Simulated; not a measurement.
# How the lattice of KF takes up heat

Carobbiite (KF), cubic, space group Fm3̄m (No. 225); a = 5.421 Å. The phonons behind the curve were computed with PBE by density-functional perturbation theory on 4 × 4 × 4 wavevectors (a plane-wave cutoff of 420 eV and 8 × 8 × 8 k-points), at the computed lattice constants.

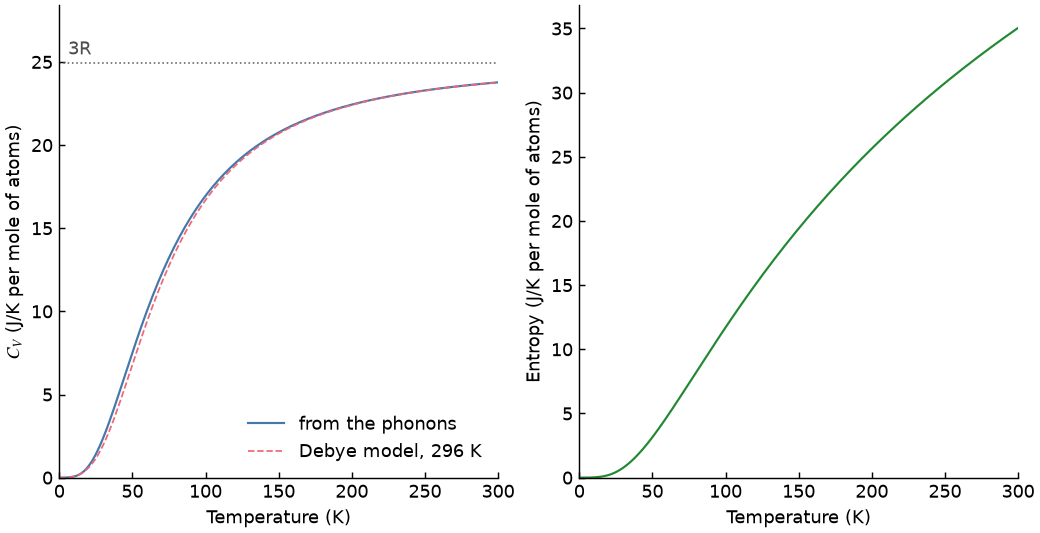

At 300 K the heat capacity is 23.8 J/K per mole of atoms, 95 % of the classical 3R = 24.9. Half of 3R is reached at 71 K and 90 % at 201 K. The highest phonon frequency is 301 cm⁻¹, which corresponds to 433 K: far below that temperature the stiffest modes are hardly excited. The dashed line is a Debye model with 296 K, taken from the second moment of the spectrum. It departs most near 49 K, where it is 0.7 J/K lower than the sum over the computed modes. The vibrational entropy at 300 K is 35.0 J/K per mole of atoms. All of this is harmonic, at constant volume.

Measured cost: 87 s on 2 threads of Arm Neoverse V2, shared host (DFPT phonons, PBE, KF, 2 atoms, k-mesh 8×8×8, cutoff 420 eV, q-mesh 4×4×4).
